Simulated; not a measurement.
# F_P in BP (F-43m), charge +1

Wanted: the geometry of F_P at charge +1 in BP (F-43m), and the states that it brings. We take a cell of 54 host atoms with 1 P taken out and 1 F put in.

Main program and level: unnamed code; plane-wave PAW DFT, r2SCAN; relaxation and single points of a defect supercell at fixed charge in a uniform background.

## Step 1: The starting structure

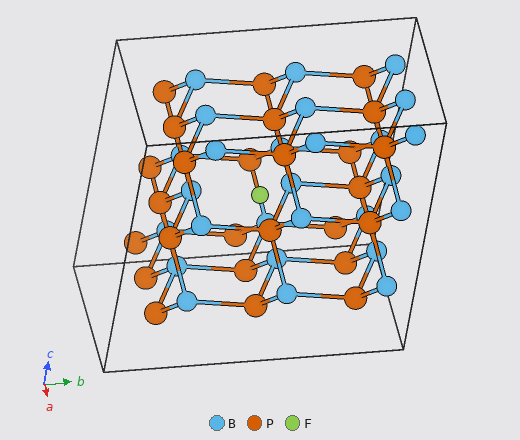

The starting structure, seen slightly off an axis (boron blue, phosphorus orange, fluorine green).

The cell holds 54 atoms: 27 B, 26 P and 1 F. Cell: a = 9.623 Å, b = 9.623 Å, c = 9.623 Å, α = 60.0°, β = 60.0°, γ = 60.0°. It derives from BP (space group F-43m). Nearest the centre at fractional (0.250, 0.583, 0.583): F10 at 0.00 Å, B35 at 1.96 Å, B29 at 1.96 Å, B17 at 1.96 Å, B33 at 1.96 Å, P28 at 3.21 Å, P14 at 3.21 Å, P6 at 3.21 Å. The cell carries charge +1.

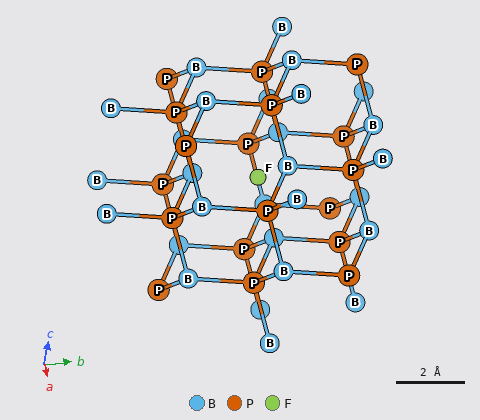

The atoms within 5 Å of the centre.

Structure file:

```xyz
54
Lattice="0.0000 6.8046 6.8046 6.8046 0.0000 6.8046 6.8046 6.8046 0.0000" Properties=species:S:1:pos:R:3 pbc="T T T"
B     0.0000    0.0000    0.0000
P     3.4023    3.4023    3.4023
B     2.2682    2.2682    0.0000
P     5.6705    5.6705    3.4023
B     4.5364    4.5364    0.0000
P     7.9386    7.9386    3.4023
B     2.2682    0.0000    2.2682
P     5.6705    3.4023    5.6705
B     4.5364    2.2682    2.2682
F     7.9386    5.6705    5.6705
B     6.8046    4.5364    2.2682
P    10.2068    7.9386    5.6705
B     4.5364    0.0000    4.5364
P     7.9386    3.4023    7.9386
B     6.8046    2.2682    4.5364
P    10.2068    5.6705    7.9386
B     9.0727    4.5364    4.5364
P    12.4750    7.9386    7.9386
B     0.0000    2.2682    2.2682
P     3.4023    5.6705    5.6705
B     2.2682    4.5364    2.2682
P     5.6705    7.9386    5.6705
B     4.5364    6.8046    2.2682
P     7.9386   10.2068    5.6705
B     2.2682    2.2682    4.5364
P     5.6705    5.6705    7.9386
B     4.5364    4.5364    4.5364
P     7.9386    7.9386    7.9386
B     6.8046    6.8046    4.5364
P    10.2068   10.2068    7.9386
B     4.5364    2.2682    6.8046
P     7.9386    5.6705   10.2068
B     6.8046    4.5364    6.8046
P    10.2068    7.9386   10.2068
B     9.0727    6.8046    6.8046
P    12.4750   10.2068   10.2068
B     0.0000    4.5364    4.5364
P     3.4023    7.9386    7.9386
B     2.2682    6.8046    4.5364
P     5.6705   10.2068    7.9386
B     4.5364    9.0727    4.5364
P     7.9386   12.4750    7.9386
B     2.2682    4.5364    6.8046
P     5.6705    7.9386   10.2068
B     4.5364    6.8046    6.8046
P     7.9386   10.2068   10.2068
B     6.8046    9.0727    6.8046
P    10.2068   12.4750   10.2068
B     4.5364    4.5364    9.0727
P     7.9386    7.9386   12.4750
B     6.8046    6.8046    9.0727
P    10.2068   10.2068   12.4750
B     9.0727    9.0727    9.0727
P    12.4750   12.4750   12.4750
```

Screening for the image-charge correction: ε∞ = 9.31, ε0 = 9.42, computed on the host (DFPT, PBEsol, on the r2SCAN cell), and a cell off the functional's own equilibrium shifts the ionic part.

The cell's shortest repeat is 9.6 Å.

The total moment is held at 1 μB.

## Step 2: Relaxation, r2SCAN

Each atom starts 0.05 Å or so off its site in a random direction: a symmetric start keeps its symmetry, and would miss off-centre moves and Jahn–Teller distortions. Forces are taken on a 2×2×2 shifted mesh. The cell holds 1 electron fewer than the neutral one, with a uniform background that keeps it neutral on the whole. The electron count is odd, so at least one spin is unpaired; this run locks the moment at 1 μB.

Contents of qp1_M1.relax/input.yaml:

```yaml
crystal:
  lattice:
    - [0.0, 2.26818541, 2.26818541]
    - [2.26818541, 0.0, 2.26818541]
    - [2.26818541, 2.26818541, 0.0]
  atoms:
    - { symbol: B, position: [0.0, 0.0, 0.0] }
    - { symbol: P, position: [0.75, 0.75, 0.75] }
  supercell: [3, 3, 3]
  defects: [{ substitution: { at: 9, symbol: F } }]
total_charge: 1
basis:
  ecutwfc: 500
  xc_grid: 2
hamiltonian:
  xc: r2scan
  pseudopotentials: { kind: paw, paw: { folder: soft_1 } }
kpoints:
  mp_grid: { grid: [2, 2, 2], shift: [0.5, 0.5, 0.5] }
magnetization:
  spin_polarized: true
  initial_magnetization: 1
  spin_locking: { lock_magnetization: hard }
scf:
  occupations: { method: fixed }
  max_iter: 80
output:
  forces: true
  charged_corrections: { epsilon: 9.31, static_epsilon: 9.42 }
relax:
  f_tol: 0.02
  max_steps: 80
  random_displacement: { amplitude: 0.05, seed: 6254 }
checkpoint:
  write: "../qp1_M1.relax.run"
  compress: false
  write_wavefunctions: true
  write_every: 100000
```

Command:

```bash
dft run input.yaml --threads 4 --pin off --max-ram 7536MiB --backend cpu --events-out ev --progress --plain --runs-dir out
```

Numbers of over 12 decimals in the logs are rounded to 6 here.

The log of the run:

```text
[... repeated set-up lines and file paths are left out, and long positions are rounded to six places ...]
Warning: This run holds its total moment fixed (magnetization.spin_locking.lock_magnetization: hard) and mixes its density by anderson or broyden (scf.mixing.algorithm, typed or taken by auto). [...]
Engine: dft, aarch64-unknown-linux-gnu
Pseudopotentials: kind: paw
Pseudopotential: B, paw, valence charge 3, recommended cutoff 500 eV (meta_gga), soft_1/B.paw
Pseudopotential: P, paw, valence charge 5, recommended cutoff 500 eV (meta_gga), soft_1/P.paw
Pseudopotential: F, paw, valence charge 7, recommended cutoff 500 eV (meta_gga), soft_1/F.paw
Functional definition: r2SCAN
  parameter k0 = 0.174
  parameter k1 = 0.065
  parameter a1 = 4.9479
  exchange = r2scan_x(k0 = k0, k1 = k1, a1 = a1)
  correlation = r2scan_c
Crystal: 54 atoms, lattice volume = 630.129 Å³
Basis set: ecut = 500 eV, 16049 PW (Γ), exchange–correlation on 144×144×144 points (8 copies of the dense FFT grid, shifted against one another)
Bands: 163, of which v1, the nominal top of the filled ones, is band 109 counted from 1 (108 counted from 0)
Symmetry: 1 space group operations
k-points: 4 of 8 (time reversal used)
Non-local potential: B, projectors of the file, l = 0: 2, l = 1: 2, l = 2: 1
Non-local potential: P, projectors of the file, l = 0: 2, l = 1: 2, l = 2: 1
Non-local potential: F, projectors of the file, l = 0: 2, l = 1: 2, l = 2: 1
PAW form: soft (Blöchl's): semilocal exchange-correlation on the pseudo side does not see the compensation charge
PAW frozen core: B, regenerated for the run's functional (the file was generated under x = pbe(κ = 0.804, μ = 0.219515), c = pbe(β = 0.066725))
PAW frozen core: P, regenerated for the run's functional (the file was generated under x = pbe(κ = 0.804, μ = 0.219515), c = pbe(β = 0.066725))
PAW frozen core: F, regenerated for the run's functional (the file was generated under x = pbe(κ = 0.804, μ = 0.219515), c = pbe(β = 0.066725))
PAW one-centre angular grid: B, 302 points (default); XC on 223 of its mesh's 2233 points in the sphere
PAW one-centre angular grid: P, 302 points (default); XC on 160 Gauss nodes
PAW one-centre angular grid: F, 302 points (default); XC on 160 Gauss nodes
Initial density: superposition of atomic densities (chi_scale 0.1, normalization cell, long waves 7 % of neutral atoms scaled as one to the charged cell's electrons (reshape's long-wave potential 1.07 eV rms, cloud 1.41 Å wide))
Starting moments: Σ|m| = 1 μB on 54 of 54 sites
Initial wavefunctions: pseudopotential atomic-orbital guess
Functional: x = r2scan, c = r2scan; τ floored in thin density (d = 2e-4 eV/Å³)
SCF iter   1: F=—  HF=-24845.328861 eV  |F-HF|=—  |Δ(HF+E_count)|=         —  Δρ=9.27e-2 (↑8.93e-2 ↓9.27e-2)  dr2=3.54e2  dr2_τ=2.78e0  dr2_m=3.74e-2  M=1.000 μB ∫|m|=1.000 μB  β_m=1.20  ethr=3.10e-3  ⟨swp⟩=6.0  Hψ=5028  notcnv=0  defer=410
preconditioner: auto → Resta (q_TF=auto, 2.284 Å⁻¹)  ε∞=4.5  [insulator: Δε(μ)=0.018 eV  Ē_g=11.644 eV  n_scr=136 (ndim 8)  ℏωp=21.8 eV  f_vac=0.000  ε∞_Penn≈4.5]
spin=Collinear: Resta preconditioning applied to the charge; magnetization (m = ρ↑ − ρ↓) channel mixes plain (no charge-response kernel on spin).
SCF iter   2: F=—  HF=-24809.727897 eV  |F-HF|=—  |Δ(HF+E_count)|=    3.56e1  Δρ=4.01e-2 (↑3.84e-2 ↓4.01e-2)  dr2=3.30e1  dr2_τ=9.19e-1  dr2_m=2.99e-2  M=1.000 μB ∫|m|=1.039 μB  β_m=1.20  ethr=3.10e-3  ⟨swp⟩=6.1  Hψ=5416  notcnv=0  defer=412  κ⁻¹=1.0e0(r=1)
SCF iter   3: F=—  HF=-24805.387589 eV  |F-HF|=—  |Δ(HF+E_count)|=    4.34e0  Δρ=2.40e-2 (↑2.40e-2 ↓2.40e-2)  dr2=1.43e1  dr2_τ=6.00e-2  dr2_m=5.21e-4  M=1.000 μB ∫|m|=1.083 μB  β_m=1.20  ethr=3.10e-3  ⟨swp⟩=2.6  Hψ=2284  notcnv=0  defer=414  κ⁻¹=1.5e-2(r=2)
SCF iter   4: F=—  HF=-24803.542291 eV  |F-HF|=—  |Δ(HF+E_count)|=    1.85e0  Δρ=9.90e-3 (↑9.90e-3 ↓9.52e-3)  dr2=2.48e0  dr2_τ=1.67e-2  dr2_m=9.14e-4  M=1.000 μB ∫|m|=1.162 μB  β_m=1.20  ethr=3.10e-3  ⟨swp⟩=3.6  Hψ=2330  notcnv=0  defer=416  κ⁻¹=2.0e-3(r=3)
SCF iter   5: F=—  HF=-24803.283145 eV  |F-HF|=—  |Δ(HF+E_count)|=   2.59e-1  Δρ=4.63e-3 (↑4.44e-3 ↓4.63e-3)  dr2=5.73e-1  dr2_τ=2.68e-3  dr2_m=9.65e-4  M=1.000 μB ∫|m|=1.164 μB  β_m=1.20  ethr=1.14e-3  ⟨swp⟩=3.9  Hψ=1593  notcnv=0  defer=420  κ⁻¹=5.3e-4(r=4)
SCF iter   6: F=—  HF=-24803.258694 eV  |F-HF|=—  |Δ(HF+E_count)|=   2.45e-2  Δρ=2.38e-3 (↑1.98e-3 ↓2.38e-3)  dr2=9.91e-2  dr2_τ=1.38e-3  dr2_m=6.42e-4  M=1.000 μB ∫|m|=1.149 μB  β_m=1.20  ethr=2.64e-4  ⟨swp⟩=4.4  Hψ=2259  notcnv=0  defer=420  κ⁻¹=6.8e-5(r=5)
SCF iter   7: F=—  HF=-24803.254502 eV  |F-HF|=—  |Δ(HF+E_count)|=   4.19e-3  Δρ=7.99e-4 (↑7.99e-4 ↓7.06e-4)  dr2=9.10e-3  dr2_τ=1.45e-4  dr2_m=1.81e-4  M=1.000 μB ∫|m|=1.153 μB  β_m=1.20  ethr=4.57e-5  ⟨swp⟩=4.2  Hψ=1889  notcnv=0  defer=420  κ⁻¹=2.2e-5(r=6)
SCF iter   8: F=—  HF=-24803.257187 eV  |F-HF|=—  |Δ(HF+E_count)|=   2.69e-3  Δρ=4.99e-4 (↑4.99e-4 ↓4.85e-4)  dr2=3.77e-3  dr2_τ=8.34e-5  dr2_m=4.31e-6  M=1.000 μB ∫|m|=1.156 μB  β_m=1.20  ethr=4.19e-6  ⟨swp⟩=3.1  Hψ=2205  notcnv=0  defer=420  κ⁻¹=2.0e-6(r=7)
SCF iter   9: F=—  HF=-24803.258520 eV  |F-HF|=—  |Δ(HF+E_count)|=   1.33e-3  Δρ=1.30e-4 (↑1.21e-4 ↓1.30e-4)  dr2=2.52e-4  dr2_τ=4.42e-6  dr2_m=3.96e-6  M=1.000 μB ∫|m|=1.156 μB  β_m=1.20  ethr=1.74e-6  ⟨swp⟩=3.0  Hψ=1809  notcnv=0  defer=420  κ⁻¹=2.1e-7(r=8)
SCF iter  10: F=—  HF=-24803.258584 eV  |F-HF|=—  |Δ(HF+E_count)|=   6.39e-5  Δρ=6.36e-5 (↑6.36e-5 ↓6.26e-5)  dr2=8.03e-5  dr2_τ=6.19e-7  dr2_m=4.36e-7  M=1.000 μB ∫|m|=1.154 μB  β_m=1.20  ethr=1.16e-7  ⟨swp⟩=2.0  Hψ=1782  notcnv=0  defer=420  κ⁻¹=2.3e-6(r=8)
SCF iter  11: F=—  HF=-24803.258599 eV  |F-HF|=—  |Δ(HF+E_count)|=   1.52e-5  Δρ=1.62e-5 (↑1.44e-5 ↓1.62e-5)  dr2=4.51e-6  dr2_τ=8.59e-8  dr2_m=2.65e-7  M=1.000 μB ∫|m|=1.154 μB  β_m=1.20  ethr=4.61e-9  ⟨swp⟩=3.6  Hψ=4287  notcnv=0  κ⁻¹=4.0e-7(r=8)
SCF iter  12: F=—  HF=-24803.258601 eV  |F-HF|=—  |Δ(HF+E_count)|=   1.49e-6  Δρ=7.91e-6 (↑7.87e-6 ↓7.91e-6)  dr2=1.23e-6  dr2_τ=4.28e-8  dr2_m=3.39e-8  M=1.000 μB ∫|m|=1.154 μB  β_m=1.20  ethr=2.08e-9  ⟨swp⟩=4.1  Hψ=3081  notcnv=0  κ⁻¹=8.0e-7(r=8)
SCF iter  13: F=-24803.258601 eV  HF=-24803.258601 eV  |F-HF|=4.84e-8  |Δ(HF+E_count)|=   3.12e-7  Δρ=4.82e-6 (↑4.82e-6 ↓4.59e-6)  dr2=4.37e-7  dr2_τ=1.46e-8  dr2_m=2.83e-9  M=1.000 μB ∫|m|=1.154 μB  ethr=5.67e-10  ⟨swp⟩=4.0  Hψ=2863  notcnv=0
SCF 1 converged in 13 iterations: F = -24803.258601 eV  dr2 = 4.37e-7
  greatest PAW one-centre occupation: 0.955 electrons in one spin orbital (limit 2), on the F atom at site 9 (counted from 0), in its partial waves of l = 0
[...]
relax step   6: F+E_penalty+E_count = -24806.12904023 eV  Δ(F+E_penalty+E_count) = -1.748e-1 eV  max|allowed force component| = 2.143e-1 eV/Å  Δτ_max = 0.0959 Å  (15 SCF iters, accepted)
relax step   7: F+E_penalty+E_count = -24806.13515359 eV  Δ(F+E_penalty+E_count) = -6.113e-3 eV  max|allowed force component| = 1.549e-2 eV/Å  Δτ_max = 0.0183 Å  (8 SCF iters, dr2 threshold 2.87e-6 eV, accepted)
iter 1 solved again at ethr=1.26e-10 eV; its pass at ethr=3.10e-3 eV (dr2=2.73e-7 eV) is discarded
SCF iter   1: F=—  HF=-24806.135153 eV  |F-HF|=—  |Δ(HF+E_count)|=         —  Δρ=3.77e-6 (↑3.49e-6 ↓3.77e-6)  dr2=2.73e-7  dr2_τ=2.29e-9  dr2_m=2.29e-9  M=1.000 μB ∫|m|=1.217 μB  β_m=1.20  ethr=1.26e-10  ⟨swp⟩=1.0  Hψ=3072  notcnv=0  defer=418
SCF iter   2: F=—  HF=-24806.135154 eV  |F-HF|=—  |Δ(HF+E_count)|=   5.73e-8  Δρ=2.76e-6 (↑2.69e-6 ↓2.76e-6)  dr2=1.55e-7  dr2_τ=1.18e-9  dr2_m=2.05e-10  M=1.000 μB ∫|m|=1.217 μB  β_m=1.20  ethr=1.26e-10  ⟨swp⟩=1.5  Hψ=922  notcnv=0  defer=418  κ⁻¹=1.0e0(r=1)
SCF iter   3: F=—  HF=-24806.135154 eV  |F-HF|=—  |Δ(HF+E_count)|=   7.89e-8  Δρ=9.50e-7 (↑9.50e-7 ↓8.59e-7)  dr2=1.94e-8  dr2_τ=2.25e-10  dr2_m=5.25e-10  M=1.000 μB ∫|m|=1.217 μB  β_m=1.20  ethr=4.61e-11  ⟨swp⟩=4.4  Hψ=3395  notcnv=0  κ⁻¹=3.7e-2(r=2)
SCF iter   4: F=-24806.135154 eV  HF=-24806.135154 eV  |F-HF|=9.46e-10  |Δ(HF+E_count)|=   8.27e-9  Δρ=4.89e-7 (↑4.89e-7 ↓4.37e-7)  dr2=7.53e-9  dr2_τ=3.98e-11  dr2_m=1.12e-10  M=1.000 μB ∫|m|=1.217 μB  ethr=8.93e-12  ⟨swp⟩=3.1  Hψ=2355  notcnv=0
SCF 8 converged in 4 iterations: F = -24806.135154 eV  dr2 = 7.53e-9
relax step   8: F+E_penalty+E_count = -24806.13515364 eV  Δ(F+E_penalty+E_count) = -5.378e-8 eV  max|allowed force component| = 1.559e-2 eV/Å  Δτ_max = 0.0000 Å  (4 SCF iters, accepted)
NSCF: frozen V_eff on 4 k-points
the band table was solved once a step of the walk had ended and its energy, with any forces and stress, was formed, with the checks that follow a solve (7809 applications of the Hamiltonian). They found nothing against the state; [...]
iter 1 solved again at ethr=3.48e-12 eV; its pass at ethr=3.10e-3 eV (dr2=7.55e-9 eV) is discarded
SCF iter   1: F=—  HF=-24806.135154 eV  |F-HF|=—  |Δ(HF+E_count)|=         —  Δρ=4.90e-7 (↑4.90e-7 ↓4.38e-7)  dr2=7.51e-9  dr2_τ=3.99e-11  dr2_m=1.12e-10  M=1.000 μB ∫|m|=1.217 μB  β_m=1.20  ethr=3.48e-12  ⟨swp⟩=1.0  Hψ=3640  notcnv=0
SCF iter   2: F=-24806.135154 eV  HF=-24806.135154 eV  |F-HF|=3.27e-11  |Δ(HF+E_count)|=  7.06e-10  Δρ=3.46e-7 (↑3.46e-7 ↓3.32e-7)  dr2=4.00e-9  dr2_τ=1.89e-11  dr2_m=1.92e-11  M=1.000 μB ∫|m|=1.217 μB  ethr=3.46e-12  ⟨swp⟩=2.5  Hψ=2210  notcnv=0
SCF 9 converged in 2 iterations: F = -24806.135154 eV  dr2 = 4.00e-9
NSCF: frozen V_eff on 4 k-points
the band table was solved once a step of the walk had ended and its energy, with any forces and stress, was formed, with the checks that follow a solve (4896 applications of the Hamiltonian). They found nothing against the state; [...]
SCF converged after 2 iterations
Stability not checked: this state was not tested for a lower state beside it, because the mixer in use, unlike msr1, does not test its closes by its own steps (another_mixer; see scf.mixing.algorithm and scf.lower_state_search)
Magnetization: 1.0000 μB (109.0000 up, 108.0000 down)
Absolute magnetization: 1.2213 μB (∫|ρ↑−ρ↓|, with the PAW one-centre terms)
Spin contamination: 0.0181 ħ² per cell (⟨S²⟩ above its minimum at these occupations)
Per-site moments (μB) at R_I (Å): [(0.00202636, 0.808883), (-8.918287717363473e-5, 0.810089), (0.00171971, 0.808195), [... 51 left out ...]
Free energy (F): -24806.135154 eV
Harris-Foulkes:  -24806.135154 eV  (|F-HF|=3.27e-11)
Internal energy: -24806.135154 eV  (E = F + TS)
E sigma→0 (E₀):  -24806.135154 eV
Fermi energy:    9.260186 (↑ 9.260186, ↓ 8.604707) eV
--- Per-component energies (eV) ---
  E_band       = 423.126814
  E_kinetic    = 3366.649993
  E_local      = -2358.147644  (includes V_loc(G=0)·N_el)
  E_nonlocal   = 1105.815583
  E_hartree    = 742.693413
  E_xc         = -2735.331687
  E_vxc        = -2970.292346  (∫ρ·V_xc dr)
  E_paw        = -17072.751596  (= ΣΔE_a)
  E_vpaw       = -344.175908  (= ΣTr[D̂ρ^β])
  E_aug_tail   = 0.000296  (compensation charges beyond the density's cutoff)
  E_vtau       = 137.890230  (kinetic-family band-sum trace: ∫τ·v_τ [+ j·A + Jᵃ·Aᵃ] dr)
  E_ewald      = -7852.172282
  E_core_change = -2.891230  (= ΣΔE_core)
  E_smearing   = -0.000000  (= −TS)
  E_closure    = -0.000000  (closes the sum)
  E_deformation_potential = 16.003482  (in the stress; not in F)
  Σ components = -24806.135154   (vs F -24806.135154, Δ=0.00e0)
--- Forces (eV/Å), atoms counted from 1 ---
  atom   1  B      0.00032932    -0.00031657     0.00107923
  atom   2  P      0.00065712    -0.00143096    -0.00321329
  [... 5 atoms left out ...]
  atom   8  P      0.00770693     0.00609590     0.00764001
  [... 1 atom left out ...]
  atom  10  F      0.00093679    -0.00040754    -0.00173646
  [... 3 atoms left out ...]
  atom  14  P     -0.01229567     0.00053312     0.00096355
  [... 1 atom left out ...]
  atom  16  P     -0.00354906     0.01321576    -0.00173893
  atom  17  B     -0.00124968    -0.00529891    -0.00336793
  [... 4 atoms left out ...]
  atom  22  P      0.00273368    -0.00160254    -0.01240965
  [... 3 atoms left out ...]
  atom  26  P      0.00041320    -0.01326133    -0.00127327
  [... 2 atoms left out ...]
  atom  29  B     -0.00062039    -0.00199534     0.00125957
  [... 3 atoms left out ...]
  atom  33  B     -0.00179874    -0.00081680    -0.00106455
  [... 1 atom left out ...]
  atom  35  B      0.00092296     0.00088188    -0.00130208
  [... 19 atoms left out ...]
  max |Σ_I F_I| component: 3.87e-3 eV/Å
--- Charged-cell corrections in eV (Makov–Payne, q = +1.000 e, ε = 9.420) ---
  F (periodic)     = -24806.135154  (uncorrected; the corrections below are reported, never added to it)
  E_corr1          = +0.257494  (monopole, q²α_M/2εL)
  F Makov-Payne    = -24805.877659  (F + E_corr1; no measured alignment; for a localised charge, not one spread in a band: unchecked)
  no potential alignment in this run, which stands beside a crystal: run the host's input off dft write-host-input, and read the two finished runs by dft place-levels (neither reads a slab, a wire or a sheet, whose cell leaves a vacuum)
--- Band table (eV; the first three rows and the last of 8) ---
  k-point 0 ↑: bands = ["-17.9669", "-7.0849", "-6.0878", "-5.5037", [... 155 left out ...] "15.3577", "15.6588", "15.7092", "16.1714"]
  k-point 1 ↑: bands = ["-17.9668", "-6.7590", "-6.4128", "-6.0624", [... 155 left out ...] "15.3850", "15.4866", "15.5437", "15.6468"]
  [... further k-points left out ...]
--- Relaxed structure (8 steps of the walk, 7 accepted, 0 SCFs on fresh bases) ---
  F+E_penalty+E_count = -24806.13515364 eV   max|allowed force component| = 1.559e-2 eV/Å
  atoms:
    - { symbol: B, position: [-7.802296321640416e-5, -6.479995616050096e-5, 0.000504] }
    - { symbol: P, position: [0.250525, 0.249742, 0.250306] }
    [... 5 atoms left out ...]
    - { symbol: P, position: [0.248831, 0.581623, 0.251518] }
    [... 1 atom left out ...]
    - { symbol: F, position: [0.182858, 0.604188, 0.604608] }
    [... 3 atoms left out ...]
    - { symbol: P, position: [0.248912, 0.918523, 0.251348] }
    [... 1 atom left out ...]
    - { symbol: P, position: [0.249093, 0.917952, 0.582409] }
    - { symbol: B, position: [-0.000718, 0.666443, 0.666974] }
    [... 4 atoms left out ...]
    - { symbol: P, position: [0.586107, 0.250628, 0.582128] }
    [... 3 atoms left out ...]
    - { symbol: P, position: [0.586111, 0.581601, 0.251153] }
    [... 2 atoms left out ...]
    - { symbol: B, position: [0.347035, 0.293664, 0.680105] }
    [... 3 atoms left out ...]
    - { symbol: B, position: [0.347018, 0.679535, 0.294253] }
    [... 1 atom left out ...]
    - { symbol: B, position: [0.346790, 0.678971, 0.679523] }
    [... 19 atoms left out ...]
```

Elapsed: 9.9 min, on 4 threads of Arm Neoverse V1, shared host; peak memory 3.6 GiB; 39 min of CPU time.

[end of part 1 of 2]

[Logs are printed without paths, hosts, clocks, repeated set-up lines and the standing remarks that a program may print on its own settings, such as how far it seeks lower states.]

[Hosts, paths, dates, database ids (printed as entryN), source tags and the programs' standing remarks are cut or masked in the printed files.]

[A defect's name tells the site on which it was built; relaxed atoms can leave that site.]

[For some hosts the program warned that the k-mesh of the response run may be too coarse for force constants and the static dielectric constant; such warnings are not shown here.]
